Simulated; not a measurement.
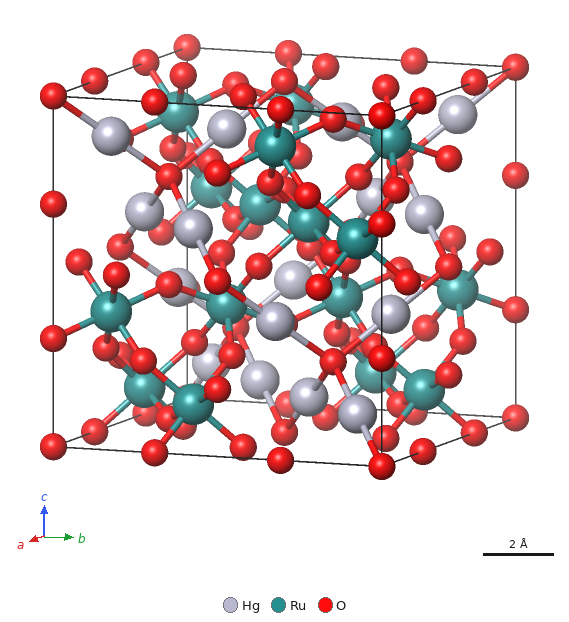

**Figure 1.** The structure as given in the input (ball-and-stick view of the cell 4 times as large as that of the calculation, set on its symmetry axes, seen slightly off an axis).

Field-gradient calculation of Hg2Ru2O7 (part 1 of 3)

System: Hg2Ru2O7 (Fd-3m, 22 atoms in the cell).
Method: DFT, r2SCAN, plane-wave PAW, default files, scalar-relativistic, spin-polarised.

It belongs to a series of runs on one base structure; here: functional r2SCAN at the relaxed positions. Figures and captions count atoms from 1; the log counts them from 0 in places.

Log:
```
Ru, Hg: output.efg is read without spin–orbit coupling, which moves field gradients at and beside such atoms by some per cent and up to a factor of two; PAW files take it under magnetization.noncollinear and magnetization.spin_orbit
Engine: dft, aarch64-unknown-linux-gnu
Pseudopotentials: kind: paw
Pseudopotential: Hg, paw, valence charge 20, recommended cutoff 500 eV (meta_gga), Hg.paw
Pseudopotential: Ru, paw, valence charge 16, recommended cutoff 500 eV (meta_gga), Ru.paw
Pseudopotential: O, paw, valence charge 6, recommended cutoff 500 eV (meta_gga), O.paw
Functional definition: r2SCAN
  parameter k0 = 0.174
  parameter k1 = 0.065
  parameter a1 = 4.9479
  exchange = r2scan_x(k0 = k0, k1 = k1, a1 = a1)
  correlation = r2scan_c
Crystal: 22 atoms, lattice volume = 265.387 Å³
Basis set: ecut = 500 eV, 6735 PW (Γ), exchange–correlation on 216×216×216 points (64 copies of the dense FFT grid, shifted against one another)
Bands: 142, of which v1, the nominal top of the filled ones, is band 114 counted from 1 (113 counted from 0)
Symmetry: 48 space group operations
Space group: Fd-3m (ITA 227), of the structure as read, at distance tolerance 6.4e-5 Å
Magnetic group: BNS 227.128 (UNI 1630), of the structure as read, at distance tolerance 6.4e-5 Å
k-points: 16 of 216
Non-local potential: Hg, projectors of the file, l = 0: 3, l = 1: 2, l = 2: 2, l = 3: 1
Non-local potential: Ru, projectors of the file, l = 0: 3, l = 1: 2, l = 2: 2, l = 3: 1
Non-local potential: O, projectors of the file, l = 0: 2, l = 1: 2, l = 2: 1
PAW form: soft (Blöchl's): semilocal exchange-correlation on the pseudo side does not see the compensation charge
PAW frozen core: Hg, regenerated for the run's functional (the file was generated under x = pbe(κ = 0.804, μ = 0.2195149727645171), c = pbe(β = 0.06672455060314922))
PAW frozen core: Ru, regenerated for the run's functional (the file was generated under x = pbe(κ = 0.804, μ = 0.2195149727645171), c = pbe(β = 0.06672455060314922))
PAW frozen core: O, regenerated for the run's functional (the file was generated under x = pbe(κ = 0.804, μ = 0.2195149727645171), c = pbe(β = 0.06672455060314922))
PAW one-centre angular grid: Hg, 590 points (default); XC on 160 Gauss nodes
PAW one-centre angular grid: Ru, 590 points (default); XC on 160 Gauss nodes
PAW one-centre angular grid: O, 302 points (default); XC on 160 Gauss nodes
Initial density: superposition of atomic densities (chi_scale 0.1, normalization cell, long waves kept (reshape's long-wave potential 0.44 eV rms))
Starting moments: Σ|m| = 8 μB on 4 of 22 sites
Initial wavefunctions: pseudopotential atomic-orbital guess
Functional: x = r2scan, c = r2scan; τ floored in thin density (d = 2e-4 eV/Å³)
SCF iter   1: F=—  HF=-86822.765381 eV  |F-HF|=—  |Δ(HF+E_count)|=         —  Δρ=6.02e-2 (↑6.02e-2 ↓5.53e-2)  dr2=5.94e1  dr2_τ=7.46e-1  dr2_m=6.73e-1  M=8.526 μB ∫|m|=8.593 μB  β_m=1.00  ethr=3.10e-3  ⟨swp⟩=5.5  Hψ=15605  notcnv=0  defer=27
Mixer restart at iter 1: flushing history
preconditioner: auto → Kerker (q_TF=auto, 2.660 Å⁻¹)  [metal: Δε(μ)=0.011 eV  Ē_g=12.876 eV  σ=0.050 eV  W_gap=0.06  n_scr=64 (ndim 8)  ℏωp=29.2 eV  f_vac=0.021  D(μ)=10.62/eV (n_scr^D=88)]
spin=Collinear: Kerker preconditioning applied to the charge; magnetization (m = ρ↑ − ρ↓) channel mixes plain (no charge-response kernel on spin).
SCF iter   2: F=—  HF=-86820.457129 eV  |F-HF|=—  |Δ(HF+E_count)|=    2.31e0  Δρ=4.01e-2 (↑3.75e-2 ↓4.01e-2)  dr2=2.99e1  dr2_τ=1.22e-1  dr2_m=1.88e-1  M=9.717 μB ∫|m|=9.773 μB  β_m=1.00  ethr=3.10e-3  ⟨swp⟩=2.0  Hψ=8651  notcnv=0  defer=505  κ⁻¹=1.0e0(r=1)
SCF iter   3: F=—  HF=-86816.049720 eV  |F-HF|=—  |Δ(HF+E_count)|=    4.41e0  Δρ=1.63e-2 (↑1.56e-2 ↓1.63e-2)  dr2=3.92e0  dr2_τ=3.68e-2  dr2_m=4.13e-2  M=11.333 μB ∫|m|=11.435 μB  β_m=1.00  ethr=3.10e-3  ⟨swp⟩=3.0  Hψ=8913  notcnv=0  defer=498  κ⁻¹=5.3e-2(r=2)
SCF iter   4: F=—  HF=-86815.921294 eV  |F-HF|=—  |Δ(HF+E_count)|=   1.28e-1  Δρ=1.30e-2 (↑1.18e-2 ↓1.30e-2)  dr2=1.84e0  dr2_τ=1.81e-2  dr2_m=1.38e-2  M=11.392 μB ∫|m|=11.493 μB  β_m=1.00  ethr=1.72e-3  ⟨swp⟩=2.1  Hψ=5544  notcnv=0  defer=547  κ⁻¹=8.2e-3(r=3)
SCF iter   5: F=—  HF=-86816.275953 eV  |F-HF|=—  |Δ(HF+E_count)|=   3.55e-1  Δρ=6.27e-3 (↑6.27e-3 ↓3.48e-3)  dr2=3.10e-1  dr2_τ=4.31e-3  dr2_m=2.18e-2  M=11.257 μB ∫|m|=11.368 μB  β_m=1.00  ethr=8.07e-4  ⟨swp⟩=2.0  Hψ=8345  notcnv=0  defer=547  κ⁻¹=1.2e-3(r=4)
SCF iter   6: F=—  HF=-86816.334131 eV  |F-HF|=—  |Δ(HF+E_count)|=   5.82e-2  Δρ=2.99e-3 (↑2.81e-3 ↓2.99e-3)  dr2=1.15e-1  dr2_τ=1.45e-3  dr2_m=2.33e-3  M=11.397 μB ∫|m|=11.524 μB  β_m=1.00  ethr=1.36e-4  ⟨swp⟩=2.1  Hψ=8887  notcnv=0  defer=538  κ⁻¹=5.7e-4(r=5)
SCF iter   7: F=—  HF=-86816.325462 eV  |F-HF|=—  |Δ(HF+E_count)|=         —  Δρ=2.81e-3 (↑2.59e-3 ↓2.81e-3)  dr2=4.99e-2  dr2_τ=1.16e-3  dr2_m=4.14e-3  M=11.302 μB ∫|m|=11.430 μB  β_m=1.00  ethr=5.06e-5  ⟨swp⟩=2.0  Hψ=4892  notcnv=0  defer=538
Mixer restart at iter 7: flushing history
SCF iter   8: F=—  HF=-86816.327516 eV  |F-HF|=—  |Δ(HF+E_count)|=   2.05e-3  Δρ=2.03e-3 (↑1.89e-3 ↓2.03e-3)  dr2=3.55e-2  dr2_τ=5.30e-4  dr2_m=7.36e-4  M=11.225 μB ∫|m|=11.349 μB  β_m=1.00  ethr=2.19e-5  ⟨swp⟩=1.0  Hψ=4544  notcnv=0  defer=538  κ⁻¹=1.0e0(r=1)
SCF iter   9: F=—  HF=-86816.328010 eV  |F-HF|=—  |Δ(HF+E_count)|=   4.94e-4  Δρ=9.69e-4 (↑9.69e-4 ↓9.02e-4)  dr2=1.13e-2  dr2_τ=1.45e-4  dr2_m=3.87e-4  M=11.113 μB ∫|m|=11.230 μB  β_m=1.00  ethr=1.56e-5  ⟨swp⟩=1.5  Hψ=5459  notcnv=0  defer=538  κ⁻¹=3.8e-2(r=2)
SCF iter  10: F=—  HF=-86816.329538 eV  |F-HF|=—  |Δ(HF+E_count)|=   1.53e-3  Δρ=5.83e-4 (↑3.90e-4 ↓5.83e-4)  dr2=4.90e-3  dr2_τ=3.79e-5  dr2_m=1.98e-4  M=11.143 μB ∫|m|=11.259 μB  β_m=1.00  ethr=4.98e-6  ⟨swp⟩=2.5  Hψ=7132  notcnv=0  defer=538  κ⁻¹=3.9e-3(r=3)
SCF iter  11: F=—  HF=-86816.329462 eV  |F-HF|=—  |Δ(HF+E_count)|=   7.56e-5  Δρ=3.09e-4 (↑3.09e-4 ↓3.04e-4)  dr2=3.05e-3  dr2_τ=1.11e-5  dr2_m=1.52e-6  M=11.165 μB ∫|m|=11.283 μB  β_m=1.00  ethr=2.15e-6  ⟨swp⟩=1.1  Hψ=4547  notcnv=0  defer=538  κ⁻¹=3.5e-3(r=4)
SCF iter  12: F=—  HF=-86816.329306 eV  |F-HF|=—  |Δ(HF+E_count)|=   1.56e-4  Δρ=2.61e-4 (↑2.19e-4 ↓2.61e-4)  dr2=4.16e-4  dr2_τ=9.23e-6  dr2_m=2.56e-5  M=11.143 μB ∫|m|=11.262 μB  β_m=1.00  ethr=1.34e-6  ⟨swp⟩=2.3  Hψ=6494  notcnv=0  defer=538  κ⁻¹=1.2e-3(r=5)
SCF iter  13: F=—  HF=-86816.329258 eV  |F-HF|=—  |Δ(HF+E_count)|=   4.77e-5  Δρ=1.26e-4 (↑1.26e-4 ↓1.24e-4)  dr2=9.22e-5  dr2_τ=2.50e-6  dr2_m=1.75e-6  M=11.133 μB ∫|m|=11.251 μB  β_m=1.00  ethr=1.83e-7  ⟨swp⟩=2.4  Hψ=7347  notcnv=0  defer=538  κ⁻¹=4.8e-4(r=6)
SCF iter  14: F=—  HF=-86816.329281 eV  |F-HF|=—  |Δ(HF+E_count)|=   2.29e-5  Δρ=6.16e-5 (↑6.16e-5 ↓5.26e-5)  dr2=1.53e-5  dr2_τ=7.20e-7  dr2_m=2.66e-6  M=11.135 μB ∫|m|=11.253 μB  β_m=1.00  ethr=4.04e-8  ⟨swp⟩=2.2  Hψ=7841  notcnv=0  defer=538  κ⁻¹=3.5e-4(r=7)
SCF iter  15: F=—  HF=-86816.329304 eV  |F-HF|=—  |Δ(HF+E_count)|=   2.27e-5  Δρ=2.22e-5 (↑2.05e-5 ↓2.22e-5)  dr2=2.72e-6  dr2_τ=1.09e-7  dr2_m=3.46e-7  M=11.137 μB ∫|m|=11.255 μB  β_m=1.00  ethr=6.71e-9  ⟨swp⟩=2.0  Hψ=7855  notcnv=0  defer=538  κ⁻¹=5.2e-5(r=8)
SCF iter  16: F=—  HF=-86816.329303 eV  |F-HF|=—  |Δ(HF+E_count)|=   1.10e-6  Δρ=1.33e-5 (↑1.33e-5 ↓1.24e-5)  dr2=8.06e-7  dr2_τ=3.56e-8  dr2_m=5.06e-8  M=11.136 μB ∫|m|=11.255 μB  β_m=1.00  ethr=1.19e-9  ⟨swp⟩=2.0  Hψ=6982  notcnv=0  defer=538  κ⁻¹=1.6e-5(r=8)
SCF iter  17: F=—  HF=-86816.329303 eV  |F-HF|=—  |Δ(HF+E_count)|=   2.59e-7  Δρ=6.60e-6 (↑6.60e-6 ↓6.22e-6)  dr2=2.28e-7  dr2_τ=6.96e-9  dr2_m=3.03e-9  M=11.136 μB ∫|m|=11.255 μB  β_m=1.00  ethr=3.54e-10  ⟨swp⟩=2.0  Hψ=8013  notcnv=0  defer=538  κ⁻¹=7.0e-6(r=8)
SCF iter  18: F=—  HF=-86816.329303 eV  |F-HF|=—  |Δ(HF+E_count)|=   9.44e-8  Δρ=3.50e-6 (↑3.04e-6 ↓3.50e-6)  dr2=8.05e-8  dr2_τ=1.54e-9  dr2_m=6.19e-9  M=11.136 μB ∫|m|=11.254 μB  β_m=1.00  ethr=1.00e-10  ⟨swp⟩=2.4  Hψ=7177  notcnv=0  defer=538  κ⁻¹=1.3e-5(r=8)
SCF iter  19: F=-86816.329303 eV  HF=-86816.329303 eV  |F-HF|=1.12e-8  |Δ(HF+E_count)|=   3.36e-8  Δρ=1.73e-6 (↑1.51e-6 ↓1.73e-6)  dr2=3.74e-8  dr2_τ=3.20e-10  dr2_m=4.10e-10  M=11.136 μB ∫|m|=11.254 μB  ethr=3.53e-11  ⟨swp⟩=12.2  Hψ=32241  notcnv=0
SCF 1 converged in 19 iterations: F = -86816.329303 eV  dr2 = 3.74e-8
  greatest PAW one-centre occupation: 1.002 electrons in one spin orbital (limit 2), on the Hg atom at site 2 (counted from 0), in its partial waves of l = 1
```

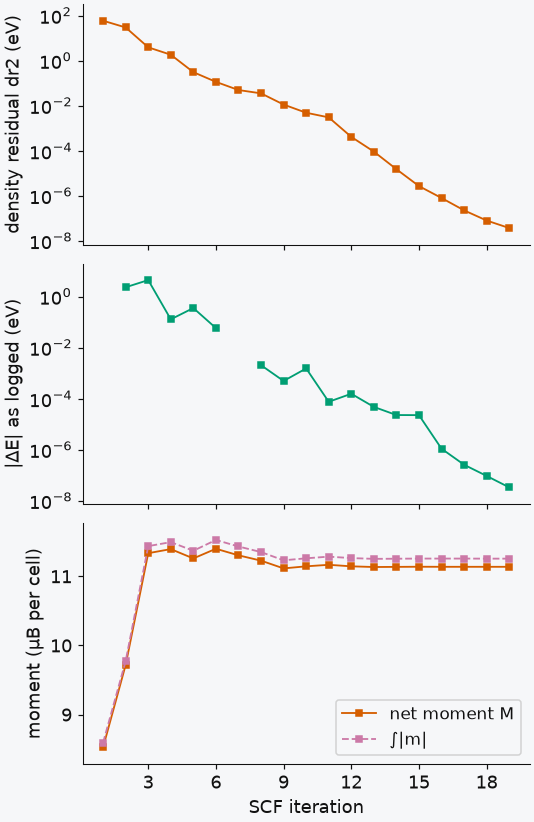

**Figure 2.** Convergence of the self-consistent field: density residual dr2, size of the energy change and magnetic moment against the SCF iteration. The residual falls at every step. The net moment goes from 8.5 to 11.1 μB per cell.

```
WARN: an SCF from antiferromagnetic starting moments (0.00, 0.00, 0.00, 0.00, -2.00, -2.00, 2.00, 2.00, 0.00, 0.00, 0.00, 0.00, 0.00, 0.00, 0.00, 0.00, 0.00, 0.00, 0.00, 0.00, 0.00, 0.00 Bohr magnetons, atom by atom) was not made, by what the run has read of turns of its moments that order reads lower: the deck asks for what bars it, or types moments that do (magnetization.spin_polarized, in the input reference, names some of the keys), or the run goes by scf.lower_state_search: light, the default, which as a rule tries one only behind a close that has lost an order of both signs, or on which an open d or half-filled 4f shell of a PAW file has lost a moment that was set nearer to Hund's than to what is left; or, under a Hubbard U, one that names an f shell that the input leaves bare beside given moments, or a larger moment for a shell of low spin that is given one. standard, with a start from the atoms, tries one behind each close (in a relaxation, ahead of its steps or at their end). To set out from that order, type those moments (crystal.atoms[].spin; where shells were raised to Hund's moment, beside crystal.symmetry.detect: false) under scf.lower_state_search: light. The bands of the close that named these starting moments, or of the one ahead of a search that led to it (under cold or Methfessel-Paxton smearing those of the Gaussian ahead of it) read a cost of -621.86 meV for the turn to them, carried on from a small turn (-621.86 by the pairs of d shells alone)
this state was not tested for a lower state beside it, because the mixer in use, unlike msr1, does not test its closes by its own steps (another_mixer; see scf.mixing.algorithm and scf.lower_state_search)
SCF converged after 19 iterations
Magnetization: 11.1359 μB (119.5680 up, 108.4320 down)
Absolute magnetization: 11.2606 μB (∫|ρ↑−ρ↓|, with the PAW one-centre terms)
Spin contamination: 0.0647 ħ² per cell (⟨S²⟩ above its minimum at these occupations)
Per-site moments (μB) at R_I (Å): [(0.042489381704410085, 0.9110478182738007), (0.04248938170441045, 0.9110478182738007), (0.04248938170441009, 0.9110478182738007), (0.04248938170441012, 0.9110478182738007), (1.3878914680809606, 0.7948605574320073), (1.3878914680809602, 0.7948605574320073), (1.3878914680809604, 0.7948605574320073), (1.3878914680809604, 0.7948605574320073), (0.22912348402249735, 0.7948605574320075), (0.22912348402249696, 0.7948605574320075), (0.2291234840224967, 0.7948605574320075), (0.22912348402249677, 0.7948605574320073), (0.22912348402249685, 0.7948605574320075), (0.2291234840224969, 0.7948605574320073), (0.22912348402249672, 0.7948605574320075), (0.22912348402249677, 0.7948605574320073), (0.2291234840224971, 0.7948605574320073), (0.22912348402249683, 0.7948605574320073), (0.22912348402249721, 0.7948605574320075), (0.2291234840224968, 0.7948605574320073), (0.17550383211619297, 0.9110478182738007), (0.1755038321161929, 0.9110478182738007)]
Free energy (F): -86816.329303 eV
Harris-Foulkes:  -86816.329303 eV  (|F-HF|=1.12e-8)
Internal energy: -86816.276911 eV  (E = F + TS)
E sigma→0 (E₀):  -86816.303107 eV
Entropy (-TS):   -0.052392 eV (-2.381 meV/atom)
Fermi energy:    11.845963 eV
--- Per-component energies (eV) ---
  E_band       = -2641.852002
  E_kinetic    = 6890.995266
  E_local      = -21657.506086  (includes V_loc(G=0)·N_el)
  E_nonlocal   = 2345.732819
  E_hartree    = 8229.469048
  E_xc         = -2575.373687
  E_vxc        = -3667.694721  (∫ρ·V_xc dr)
  E_paw        = -56034.852288  (= ΣΔE_a)
  E_vpaw       = -3255.917909  (= ΣTr[D̂ρ^β])
  E_aug_tail   = 0.016675  (compensation charges beyond the density's cutoff)
  E_vtau       = 243.579025  (kinetic-family band-sum trace: ∫τ·v_τ [+ j·A + Jᵃ·Aᵃ] dr)
  E_ewald      = -24012.471953
  E_core_change = -2.286706  (= ΣΔE_core)
  E_smearing   = -0.052392  (= −TS)
  E_closure    = 0.000000  (closes the sum)
  Σ components = -86816.329303   (vs F -86816.329303, Δ=0.00e0)
--- Forces (eV/Å), atoms counted from 1 ---
  atom   1  Hg     0.00000000    -0.00000000    -0.00000000
  atom   2  Hg     0.00000000    -0.00000000    -0.00000000
  atom   3  Hg     0.00000000    -0.00000000    -0.00000000
  atom   4  Hg     0.00000000    -0.00000000    -0.00000000
  atom   5  Ru     0.00000000    -0.00000000     0.00000000
  atom   6  Ru     0.00000000    -0.00000000    -0.00000000
  atom   7  Ru     0.00000000    -0.00000000    -0.00000000
  atom   8  Ru     0.00000000    -0.00000000    -0.00000000
  atom   9  O      0.23158732    -0.00000000    -0.00000000
  atom  10  O     -0.00000000     0.23158732    -0.00000000
  atom  11  O     -0.23158732     0.00000000    -0.00000000
  atom  12  O      0.00000000    -0.23158732    -0.00000000
  atom  13  O     -0.00000000     0.23158732     0.00000000
  atom  14  O      0.00000000    -0.00000000     0.23158732
  atom  15  O      0.00000000    -0.23158732     0.00000000
  atom  16  O     -0.00000000     0.00000000    -0.23158732
  atom  17  O     -0.23158732    -0.00000000     0.00000000
  atom  18  O     -0.00000000     0.00000000     0.23158732
  atom  19  O      0.23158732     0.00000000     0.00000000
  atom  20  O      0.00000000    -0.00000000    -0.23158732
  atom  21  O     -0.00000000     0.00000000     0.00000000
  atom  22  O      0.00000000     0.00000000    -0.00000000
  max |Σ_I F_I| component: 1.38e-16 eV/Å
--- Stress (GPa, compression-positive) ---
        2.857029      -0.000000      -0.000000
        0.000000       2.857029       0.000000
       -0.000000      -0.000000       2.857029
  P = ⅓ Tr σ = 2.8570 GPa (28.570 kbar)
```

Time and hardware: the run behind this (22 atoms in its input) took 4.1 min of wall time on 2 threads of Arm Neoverse V2, with a peak memory of 2.1 GiB. Command: `dft run input.yaml --threads 2 --pin off --max-ram 5120MiB --backend cpu --events-out ev --progress --plain --runs-dir out`. The host was shared, so the time is rough. The program was a development build.
